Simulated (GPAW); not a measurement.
System: zincblende YN, space group F-43m (No. 216), 2 atoms in the primitive cell; cubic a = 5.296 Å. Starting point: PBE, GPAW PAW data sets (gpaw-data 1.2.1), no spin polarisation, no spin-orbit coupling, 4×4×4 k mesh, 600 eV cutoff, Fermi-Dirac smearing of 0.001 eV (GPAW 26.7.0). Many-body step: G0W0 with response cutoff 150 eV, frequency model plasmon pole and response bands 154, extrapolated in the response cutoff.

In PBE the smallest gap over these k points is 2.01 eV, with direct gaps of 2.19 eV at W and 3.51 eV at Γ.

Q: What does G0W0 give?

A: Over the k points that were corrected, the smallest gap goes from 2.01 eV in PBE (W to Γ) to 2.63 eV in G0W0 (W to Γ), a change of +0.62 eV (+30 %). Counted from the valence top, the lowest empty level moves by +0.87 eV at W and +0.62 eV at Γ: a spread of 0.25 eV on a mean of 0.75 eV, so one scissor shift describes this level only roughly. The quasiparticle weight (renormalisation factor) lies between 0.76 and 0.82 for the top filled and first empty levels.

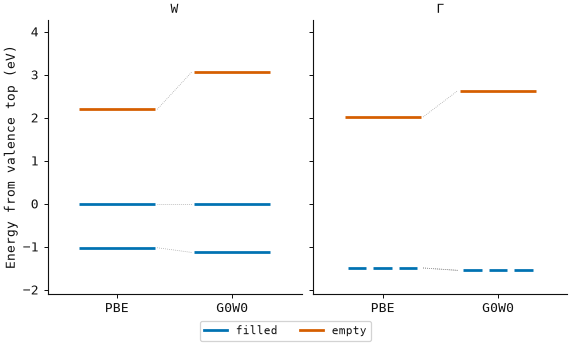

Levels at W and Γ in PBE and in G0W0, each set counted from its own valence top. Degenerate partners of corrected states are drawn at the same energy.

| k point | PBE direct gap (eV) | G0W0 direct gap (eV) |
| --- | --- | --- |
| W | 2.19 | 3.06 |
| Γ | 3.51 | 4.18 |

The k mesh is coarse (spacing up to 0.51 Å⁻¹), so the values aren't converged. The quasiparticle gap is taken among the few k points that were corrected. The long-wavelength limit can be off by several per cent where d states take part. The usual form of YN is rocksalt. The mesh is finite, so these values aren't fully converged.

Run time: the GPAW run behind this (2 atoms in its input) took 5.1 min of wall time on one thread of Intel Xeon Platinum 8259CL (Skylake/Cascade Lake). The host was shared, so the time is rough.
